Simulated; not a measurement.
# Screening in CaS (Oldhamite)

How strongly does CaS (Oldhamite) screen? Routes: perturbation theory, a sum over states and the RPA step of G0W0.

Main program and level: unnamed code; linear response on PBE, plane waves, PAW.

The database entry behind the starting cell differs from later determinations by our own check (0.1 to 0.3 % short, probably kX units), so it need not match the best structure at ambient conditions.

## 1. Set-up

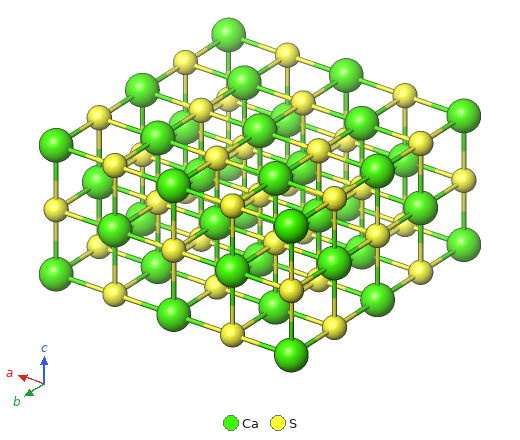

The cell as given, from a free direction (calcium green, sulfur yellow). 2×2×1 cells are drawn. This picture shows the conventional cell, with its axes. Some periodic images of atoms are drawn too.

As a file:

```cif
data_structure
_symmetry_space_group_name_H-M 'Fm-3m'
_symmetry_Int_Tables_number 225
_cell_length_a 5.6860
_cell_length_b 5.6860
_cell_length_c 5.6860
_cell_angle_alpha 90.000
_cell_angle_beta 90.000
_cell_angle_gamma 90.000
_cell_volume 183.83
loop_
_atom_site_label
_atom_site_type_symbol
_atom_site_symmetry_multiplicity
_atom_site_Wyckoff_symbol
_atom_site_fract_x
_atom_site_fract_y
_atom_site_fract_z
_atom_site_occupancy
Ca1 Ca 4 a 0.00000 0.00000 0.00000 1
S1 S 4 b 0.50000 0.00000 0.00000 1
```

The cell and positions come from the Crystallography Open Database and are kept as given unless a step says otherwise.

## 2. Response to a homogeneous field

ε∞ sets how strongly the crystal screens. Perturbation theory gives it with local fields and without a sum over empty bands.

This step: dielectric response by perturbation theory, PBE, plane waves, PAW; PAW set soft_1.

input.yaml

```yaml
crystal:
  lattice:
    - [0.0, 2.843, 2.843]
    - [2.843, 0.0, 2.843]
    - [2.843, 2.843, 0.0]
  atoms:
    - { symbol: Ca, position: [0.0, 0.0, 0.0] }
    - { symbol: S, position: [0.5, 0.5, 0.5] }
kpoints:
  mp_grid: { grid: [6, 6, 6] }
hamiltonian:
  xc: pbe
  pseudopotentials: { kind: paw, paw: { folder: soft_1 } }
scf:
  occupations: { method: fixed }
dielectric: {}
```

Started as:

```bash
dft run input.yaml --threads 24 --pin off --max-ram 82944MiB --backend cuda --events-out ev --progress --plain --runs-dir out --devices 1 --max-vram 78GiB
```

Numbers of over 12 decimals in the logs are rounded to 6 here.

The log of the run:

```text
GPUs: using 1 of 1 available (devices: 1).
Engine: dft, aarch64-unknown-linux-gnu
Pseudopotentials: kind: paw
Pseudopotential: Ca, paw, valence charge 10, recommended cutoff 420 eV (normal), soft_1/Ca.paw
Pseudopotential: S, paw, valence charge 6, recommended cutoff 420 eV (normal), soft_1/S.paw
Functional definition: PBE
  parameter kappa = 0.804
  parameter beta = 0.066725
  exchange = pbe_x(kappa = kappa, mu = beta*pi^2/3)
  correlation = pbe_c(beta = beta)
device memory: the entry about to start is reckoned to put 0.6 GiB on a device that reports 180.0 GiB free (of which the cap on the GPU budget leaves the run 78.0 GiB)
GPU FFT provider: cuFFT
GPU libraries: cuBLAS 13.8.1, cuFFT 12.4.0, cuSOLVER 12.3.2
GPU matrix products: emulated (plane waves: as basis.precision tells), large ones in fixed point in workspaces of 1.00 GiB
Crystal: 2 atoms, lattice volume = 45.958 Å³
Basis set: ecut = 420 eV, 893 PW (Γ), exchange–correlation on 54×54×54 points (8 copies of the dense FFT grid, shifted against one another)
Bands: 12, of which v1, the nominal top of the filled ones, is band 8 counted from 1 (7 counted from 0)
Symmetry: 48 space group operations
k-points: 30 of 216 (irreducible under 8 space group operations, time reversal used)
Non-local potential: Ca, projectors of the file, l = 0: 3, l = 1: 2, l = 2: 2
Non-local potential: S, projectors of the file, l = 0: 2, l = 1: 2, l = 2: 1
PAW form: soft (Blöchl's): semilocal exchange-correlation on the pseudo side does not see the compensation charge
PAW one-centre angular grid: Ca, 110 points (default); XC on 64 Gauss nodes
PAW one-centre angular grid: S, 110 points (default); XC on 64 Gauss nodes
Initial density: superposition of atomic densities (chi_scale 0.1, normalization cell, long waves kept (reshape's long-wave potential 0.00 eV rms))
Initial wavefunctions: pseudopotential atomic-orbital guess
GPU buffer pool allocated for 19683 grid points (all kernels)
GPU transforms: local potential and band sums: pruned to the plane-wave sphere, on 27×27×27
Functional: x = pbe(κ = 0.804, μ = 0.219515), c = pbe(β = 0.066725)
SCF iter   1: F=—  HF=-2723.532975 eV  |F-HF|=—  |Δ(HF+E_count)|=         —  Δρ=3.62e-2  dr2=8.05e-1  ethr=3.10e-3  ⟨swp⟩=4.1  Hψ=2053  notcnv=0  defer=18
preconditioner: auto → none  [insulator: Δε(μ)=1.700 eV  Ē_g=8.365 eV  n_scr=14 (ndim 8)  ℏωp=15.5 eV  f_vac=0.000  ε∞_Penn≈4.4]
SCF iter   2: F=—  HF=-2723.262683 eV  |F-HF|=—  |Δ(HF+E_count)|=   2.70e-1  Δρ=1.33e-2  dr2=1.08e-1  ethr=3.10e-3  ⟨swp⟩=3.2  Hψ=1034  notcnv=0  defer=36
SCF iter   3: F=—  HF=-2723.256619 eV  |F-HF|=—  |Δ(HF+E_count)|=   6.06e-3  Δρ=6.42e-3  dr2=1.41e-2  ethr=6.78e-4  ⟨swp⟩=2.3  Hψ=549  notcnv=0  defer=51
SCF iter   4: F=—  HF=-2723.261301 eV  |F-HF|=—  |Δ(HF+E_count)|=   4.68e-3  Δρ=1.78e-3  dr2=1.15e-3  ethr=8.80e-5  ⟨swp⟩=2.7  Hψ=545  notcnv=0  defer=51
SCF iter   5: F=—  HF=-2723.262062 eV  |F-HF|=—  |Δ(HF+E_count)|=   7.60e-4  Δρ=1.36e-4  dr2=7.08e-6  ethr=7.17e-6  ⟨swp⟩=2.2  Hψ=536  notcnv=0  defer=54
SCF iter   6: F=—  HF=-2723.262068 eV  |F-HF|=—  |Δ(HF+E_count)|=   6.87e-6  Δρ=3.67e-5  dr2=9.31e-7  ethr=4.43e-8  ⟨swp⟩=2.0  Hψ=569  notcnv=0  defer=32
SCF iter   7: F=—  HF=-2723.262099 eV  |F-HF|=—  |Δ(HF+E_count)|=   3.01e-5  Δρ=4.95e-6  dr2=1.75e-8  ethr=5.82e-9  ⟨swp⟩=2.5  Hψ=570  notcnv=0  defer=6
SCF iter   8: F=-2723.262099 eV  HF=-2723.262099 eV  |F-HF|=2.27e-12  |Δ(HF+E_count)|=   5.82e-9  Δρ=2.10e-7  dr2=8.14e-12  ethr=1.00e-12  ⟨swp⟩=5.1  Hψ=2678  notcnv=0
SCF 1 converged in 8 iterations: F = -2723.262099 eV  dr2 = 8.14e-12
  greatest PAW one-centre occupation: 0.995 electrons in one spin orbital (limit 2), on the Ca atom at site 0 (counted from 0), in its partial waves of l = 0
the response reads at least the filled bands of the reference SCF and the lowest empty band at each k-point, and that SCF's band table does not vouch for those bands. The notice of the band table in this run's record says why
device memory: the entry about to start is reckoned to put 0.3 GiB on a device that reports 180.0 GiB free (of which the cap on the GPU budget leaves the run 78.0 GiB)
NSCF: frozen V_eff on 1 k-points
device memory: the entry about to start is reckoned to put 0.3 GiB on a device that reports 179.2 GiB free (of which the cap on the GPU budget leaves the run 78.0 GiB)
NSCF: frozen V_eff on 1 k-points
device memory: the entry about to start is reckoned to put 0.1 GiB on a device that reports 178.6 GiB free (of which the cap on the GPU budget leaves the run 78.0 GiB)
device memory: the entry about to start is reckoned to put 4.3 GiB on a device that reports 178.6 GiB free (of which the cap on the GPU budget leaves the run 78.0 GiB)
DFPT response loops at Γ: preconditioner auto → none (the input reference at scf.mixing.eps_inf says where Resta's filter doesn't serve); β = 0.50; Broyden in place of MSR1
── the response to a field inside a basis, on 6×6×6 k-points: an SCF that follows is theirs, and a resumed run solves both again ──
device memory: the entry about to start is reckoned to put 0.2 GiB on a device that reports 175.9 GiB free (of which the cap on the GPU budget leaves the run 78.0 GiB)
GPU FFT provider: cuFFT
GPU libraries: cuBLAS 13.8.1, cuFFT 12.4.0, cuSOLVER 12.3.2
GPU matrix products: emulated (plane waves: as basis.precision tells), large ones in fixed point in workspaces of 1.00 GiB
Bands: 9, of which v1, the nominal top of the filled ones, is band 8 counted from 1 (7 counted from 0)
k-points: 28 of 216 (irreducible under 12 space group operations)
Initial density: handed on by an earlier stage of this run
Initial wavefunctions: pseudopotential atomic-orbital guess (no wavefunctions were taken with the density)
GPU buffer pool allocated for 19683 grid points (all kernels)
GPU transforms: band sums: pruned to the plane-wave sphere, on 27×27×27
Eigensolver: Dense (28 Hₖ)
SCF iter   1: F=—  HF=-2723.261173 eV  |F-HF|=—  |Δ(HF+E_count)|=         —  Δρ=7.60e-5  dr2=1.05e-6  ethr=1.00e-1
preconditioner: auto → none  [insulator: Δε(μ)=2.675 eV  Ē_g=14.950 eV  n_scr=14 (ndim 8)  ℏωp=20.5 eV  f_vac=0.000  ε∞_Penn≈2.9]
SCF iter   2: F=—  HF=-2723.261174 eV  |F-HF|=—  |Δ(HF+E_count)|=   1.47e-6  Δρ=3.99e-5  dr2=1.38e-7  ethr=6.56e-9
SCF iter   3: F=-2723.261175 eV  HF=-2723.261175 eV  |F-HF|=1.44e-7  |Δ(HF+E_count)|=   4.27e-7  Δρ=1.88e-5  dr2=3.09e-8  ethr=8.65e-10
SCF 1 converged in 3 iterations: F = -2723.261175 eV  dr2 = 3.09e-8
device memory: the entry about to start is reckoned to put 0.1 GiB on a device that reports 175.9 GiB free (of which the cap on the GPU budget leaves the run 78.0 GiB)
device memory: the entry about to start is reckoned to put 0.3 GiB on a device that reports 175.9 GiB free (of which the cap on the GPU budget leaves the run 77.9 GiB)
DFPT response loops at Γ: mixed as the last ones told, above
SCF converged after 8 iterations
Free energy (F): -2723.262099 eV
Harris-Foulkes:  -2723.262099 eV  (|F-HF|=2.27e-12)
Internal energy: -2723.262099 eV  (E = F + TS)
E sigma→0 (E₀):  -2723.262099 eV
Fermi energy:    6.033775 eV
--- Per-component energies (eV) ---
  E_band       = -133.572097
  E_kinetic    = 361.524224
  E_local      = -829.237023  (includes V_loc(G=0)·N_el)
  E_nonlocal   = 124.209672
  E_hartree    = 267.717155
  E_xc         = -218.554679
  E_vxc        = -243.761382  (∫ρ·V_xc dr)
  E_paw        = -1473.787351  (= ΣΔE_a)
  E_vpaw       = -81.741824  (= ΣTr[D̂ρ^β])
  E_aug_tail   = -0.000005  (compensation charges beyond the density's cutoff)
  E_ewald      = -955.134092
  E_smearing   = -0.000000  (= −TS)
  E_closure    = -0.000000  (closes the sum)
  Σ components = -2723.262099   (vs F -2723.262099, Δ=0.00e0)
--- Band table (eV; the first three rows and the last of 30) ---
  k-point 0: bands = [... 4 lower, -5.3020, 6.0338, 6.0338, 6.0338, 10.1955, 10.1955, 10.1955, 10.2170]
  k-point 1: bands = [... 4 lower, -5.1151, 4.9879, 5.6647, 5.6647, 10.2109, 10.5856, 10.5856, 11.4424]
  k-point 2: bands = [... 4 lower, -4.7096, 3.5364, 5.1017, 5.1017, 10.5744, 11.5184, 11.5184, 12.7268]
  k-point 29: bands = [... 4 lower, -4.5870, 3.9665, 4.6237, 4.6469, 9.7036, 11.9420, 11.9485, 12.5722]
--- Dielectric response (ions clamped): 3 representative field directions + reference, inside a basis on a mesh of 216 k-points (Σ response iterations 12) ---
  ε∞ (high-frequency dielectric tensor):
        5.016260    -0.000000    -0.000000
       -0.000000     5.016260     0.000000
       -0.000000     0.000000     5.016260
  Born effective charges Z* (e; rows j = field, columns β = displacement):
    site 0:
         2.36134    0.00000    0.00000
         0.00000    2.36134   -0.00000
         0.00000    0.00000    2.36134
    site 1:
        -2.36134   -0.00000   -0.00000
        -0.00000   -2.36134    0.00000
        -0.00000   -0.00000   -2.36134
  Z* charge neutrality: 1.155e-3 e pre-enforcement
  solved inside a basis spanned on kpoints, on 6×6×6 k-points, its susceptibility summed on 10×10×10: ε∞ is read to err by 1.2e-2, Z* by 1.1e-2 e (field_mesh: kpoints solves on kpoints); Z* is corrected for what the basis lacks
```

Wall time 3.6 s (1 × NVIDIA GB200 (shared by 2 runs) with 24 threads of Arm Neoverse V2, shared host); peak memory 1.1 GiB; 16 s of CPU time.

The column dr2 measures how far the density is from self-consistency, as an energy; F and HF (Harris–Foulkes) agree once it is small.

Numbers from this step:

```
stated error of ε∞ : 0.012
```

One over ε∞ averages 0.20, somewhat under the quarter of exact exchange in PBE0.

High-frequency dielectric tensor:

```
5.02 0.00 0.00
0.00 5.02 0.00
0.00 0.00 5.02
```

Born effective charge (e), principal values of the symmetric part by kind of site:

```csv
atom,atoms with these values,low,middle,high,mean
Ca1,1,2.36,2.36,2.36,2.36
S2,1,-2.36,-2.36,-2.36,-2.36
```

In full for S2:

```
-2.36  0.00  0.00
 0.00 -2.36  0.00
 0.00  0.00 -2.36
```

## 3. Independent-particle spectrum

The independent-particle spectrum shows where the oscillator strength lies, before excitons and local fields.

This step: independent-particle optics on PBE, plane waves, PAW; PAW set soft_1.

input.yaml, the sections that differ from step 2:

```yaml
kpoints:
  mp_grid: { grid: [8, 8, 8] }
scf:
  occupations: { method: fixed }
  n_extra_bands: 31
output:
  optics: { e_range: [0, 25], de: 0.1, sigma: 0.2 }
# crystal, hamiltonian: as in step 2
# dielectric: removed
```

The log of the run:

```text
[...]
GPUs: using 1 of 1 available (devices: 1).
[...]
GPU FFT provider: cuFFT
GPU libraries: cuBLAS 13.8.1, cuFFT 12.4.0, cuSOLVER 12.3.2
[...]
Crystal: 2 atoms, lattice volume = 45.958 Å³
Basis set: ecut = 420 eV, 893 PW (Γ)
Bands: 39, of which v1, the nominal top of the filled ones, is band 8 counted from 1 (7 counted from 0)
[... 1 set-up line as in the run before ...]
[...]
k-points: 29 of 512
[...]
GPU buffer pool allocated for 19683 grid points (all kernels)
[...]
SCF iter   1: F=—  HF=-2723.534354 eV  |F-HF|=—  |Δ(HF+E_count)|=         —  Δρ=3.61e-2  dr2=8.02e-1  ethr=3.10e-3  ⟨swp⟩=4.3  Hψ=4462  notcnv=0  defer=753
[...]
SCF iter   9: F=-2723.262623 eV  HF=-2723.262623 eV  |F-HF|=4.55e-13  |Δ(HF+E_count)|=  2.97e-10  Δρ=8.40e-8  dr2=2.73e-12  ethr=1.00e-12  ⟨swp⟩=11.5  Hψ=9552  notcnv=0
SCF 1 converged in 9 iterations: F = -2723.262623 eV  dr2 = 2.73e-12
[...]
Optics k sum: 0 of 29 k-points
Optics k sum: 2 of 29 k-points
[...]
Optics k sum: 29 of 29 k-points
[...]
SCF converged after 9 iterations
Free energy (F): -2723.262623 eV
[...]
Internal energy: -2723.262623 eV  (E = F + TS)
E sigma→0 (E₀):  -2723.262623 eV
Fermi energy:    6.033100 eV
[...]
--- Band table (eV; the first three rows and the last of 29) ---
  k-point 0: bands = [... 4 lower, -5.3027, 6.0331, 6.0331, 6.0331, 10.1956, 10.1956, 10.1956, 10.2166, ... 27 higher]
  k-point 1: bands = [... 4 lower, -5.1943, 5.3717, 5.8068, 5.8068, 10.1946, 10.4247, 10.4247, 10.9847, ... 27 higher]
  k-point 2: bands = [... 4 lower, -4.9191, 4.2043, 5.3614, 5.3614, 10.3216, 11.0059, 11.0059, 12.2171, ... 27 higher]
  k-point 28: bands = [... 4 lower, -4.5580, 4.2447, 4.2447, 4.4779, 10.8618, 10.8618, 12.0387, 12.4723, ... 27 higher]
```

Wall time 2.3 s (1 × NVIDIA GB200 (shared by 2 runs) with 24 threads); peak memory 1.3 GiB.

This step gave:

```
ε∞ without local fields (xx, yy, zz)                                   : 5.462, 5.462, 5.462
electrons in the f-sum (xx, yy, zz)                                    : 12.27, 12.27, 12.27
bands in the explicit sum (the static value is completed to all bands) : 39
```

The sum gives ε∞ = 5.46 without local fields.

Independent particles, no local fields, Gaussian width 0.2 eV. ε₂, xx=yy=zz against photon energy; read off at these points:

```
photon energy (eV)  ε₂, xx=yy=zz
                 2             0
                 4          4.42
                 6          7.60
                 8          5.82
                10          1.35
                12          2.35
                14         0.872
                16         0.460
                18         0.157
                20         0.107
                22        0.0326
                24         0.528
```

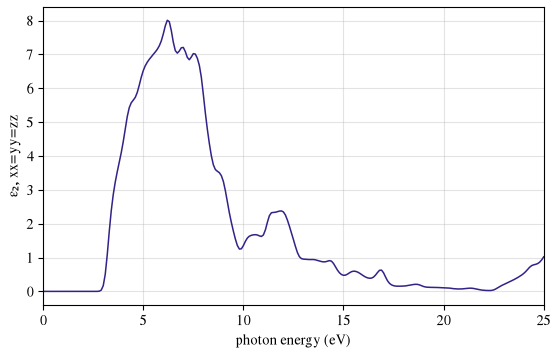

ε₂, xx=yy=zz against photon energy.

The loss function, xx=yy=zz has structure finer than the step of the table below, so its rows give means over 1 eV, whole bins alone (the curve runs from 0 to 25 eV). Peaks (eV: height): 16.2: 2.28, 17.3: 3.87.

Independent particles, no local fields, Gaussian width 0.2 eV. The loss function, xx=yy=zz by photon energy; means over each step:

```csv
photon energy (eV),"loss function, xx=yy=zz"
2,0
3,0.00849
4,0.0507
5,0.0819
6,0.107
7,0.138
8,0.161
9,0.237
10,0.551
11,0.538
12,0.413
13,0.733
14,1.03
15,1.66
16,1.97
17,2.25
18,1.06
19,0.519
20,0.211
21,0.103
22,0.0393
23,0.0869
24,0.169
```

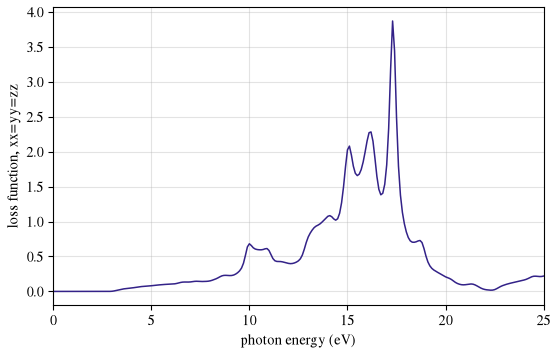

Loss function, xx=yy=zz against photon energy.

## 4. RPA screening from the G0W0 run

G0W0 replaces the xc potential by the self-energy, built once from these orbitals. Only a window of levels is corrected, while the sums run over the empty bands that the input names. This step takes PAW set soft_1 files.

This step: G0W0 on PBE, plane waves, PAW; PAW set soft_1.

input.yaml, the sections that differ from step 3:

```yaml
kpoints:
  mp_grid: { grid: [6, 6, 6] }
scf:
  occupations: { method: fixed }
gw:
  n_empty_bands: 295
  ecut_chi: 200.0
  qp_bands: [v2, c2]
  qp_kpoints: band_edges
  screening: { model: contour_deformation }
# crystal, hamiltonian: as in step 3
# output: removed
```

The log of the run:

```text
GPUs: using 1 of 1 available (devices: 1).
[...]
GPU FFT provider: cuFFT
GPU libraries: cuBLAS 13.8.1, cuFFT 12.4.0, cuSOLVER 12.3.2
[...]
Crystal: 2 atoms, lattice volume = 45.958 Å³
Basis set: ecut = 420 eV, 893 PW (Γ)
Bands: 12, of which v1, the nominal top of the filled ones, is band 8 counted from 1 (7 counted from 0)
[... 1 set-up line as in the run before ...]
[...]
k-points: 16 of 216
[...]
1    10     10.5855    -6.8477    -5.0537   -13.1628  0.7815    11.8751    11.8469  root
[...]
15     7      4.6238   -17.0991     2.2537   -13.6784  0.7552     3.4313     3.4568  root
    15     8      4.6470   -17.2908     2.2527   -13.8980  0.7524     3.4823     3.5069  root
    15     9      9.7036    -6.6787    -4.4365   -11.9905  0.7909    10.5898    10.5789  root
    15    10     11.9419    -7.9904    -5.1644   -14.4947  0.7786    13.3137    13.2817  root
[key lines of the parts left out:]
SCF converged after 7 iterations
Free energy (F): -2723.262121 eV
Fermi energy:    6.033850 eV
```

It took 5.8 s on 1 × NVIDIA GB200 (shared by 2 runs) with 24 threads; peak memory 1.3 GiB.

Numbers from this step:

```
bands summed                                 : 303
RPA ε∞ on this mesh (eigenvalues)            : 4.703, 4.703, 4.703
plane waves in the screening matrix          : 283
G0W0 gap on the mesh                         : 4.186 eV
k of the valence top                         : 0, 0, 0
k of the conduction bottom                   : 0, -0.5, -0.5
starting gap on the mesh                     : 2.350 eV
least direct G0W0 gap on the computed points : 5.068 eV
```

The gap on the mesh goes from 2.35 eV to 4.19 eV, a correction of +1.84 eV. Between the two edge states, bare exchange in place of the xc potential would open the gap by 7.67 eV, and correlation takes back 5.83 eV.

Mean over the mesh in bins of 0.25 1/Å. The static inverse dielectric function, diagonal by length of q+G:

| length of q+G (Å⁻¹) | static inverse dielectric function, diagonal |
| --- | --- |
| 0.34 | 0.243 |
| 1.03 | 0.388 |
| 1.75 | 0.574 |
| 2.51 | 0.738 |
| 3.24 | 0.835 |
| 4.26 | 0.918 |
| 5.00 | 0.950 |
| 5.76 | 0.970 |
| 6.51 | 0.982 |
| 7.19 | 0.990 |

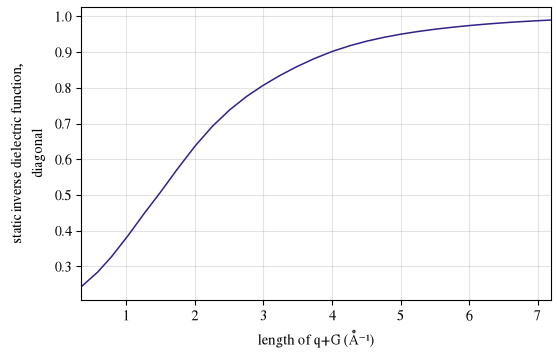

Static inverse dielectric function, diagonal, plotted against length of q+G.

## 5. The values together

Times are wall times on 1 × NVIDIA GB200 (shared by 2 runs) with 24 threads of Arm Neoverse V2, shared host, good to a factor of about two.

```csv
method,mesh,"ε∞, low",middle,high,mean,time
perturbation theory (local fields and xc kernel),6×6×6 (response on 216 points),5.02,5.02,5.02,5.02,3.6 s
sum over states (no local fields),8×8×8,5.46,5.46,5.46,5.46,2.3 s
"RPA with local fields, on the GW mesh",6×6×6,4.70,4.70,4.70,4.70,5.8 s
```

## 6. Results

| Item | Value |
| --- | --- |
| perturbation theory (local fields and xc kernel) | 5.02, 5.02, 5.02 |
| sum over states (no local fields) | 5.46, 5.46, 5.46 |
| RPA with local fields, on the GW mesh | 4.70, 4.70, 4.70 |

What this shows: Mean Born effective charge: Ca1 2.36, S2 -2.36 e. The most distinct maxima of the ε₂, xx=yy=zz lie at 6.2 and 11.9 eV, the highest at 6.2 eV. The most distinct maxima of the loss function, xx=yy=zz lie at 16.2 and 17.3 eV, the highest at 17.3 eV. The sum without local fields gives 5.46 in the mean against 5.02 by perturbation theory; local fields lower ε∞ and the xc kernel gives part of it back, though the sum also carries the error of its own mesh. The RPA values on the 6×6×6 mesh average 0.94 times those of perturbation theory (means 4.70 and 5.02). Without the xc kernel RPA should lie a little lower, as the mean does. PBE usually puts the gap too low, which tends to raise ε∞. Ions are clamped, so the lattice part of the static constant is not in these numbers.

[Paths, hosts, dates, memory and timing lines, banners, echoed tables and standing remarks are left out of the program output.]

[Logs are printed without paths, hosts, clocks, repeated set-up lines and the standing remarks that a program may print on its own settings, such as how far it seeks lower states.]

[Runs of the session that timed out or met a known fault of the program may be left out.]

[Cells called generated may have been cut or substituted from an entry of the Crystallography Open Database or the Materials Project.]

[Hosts, paths, dates, database ids (printed as entryN), source tags and the programs' standing remarks are cut or masked in the printed files.]
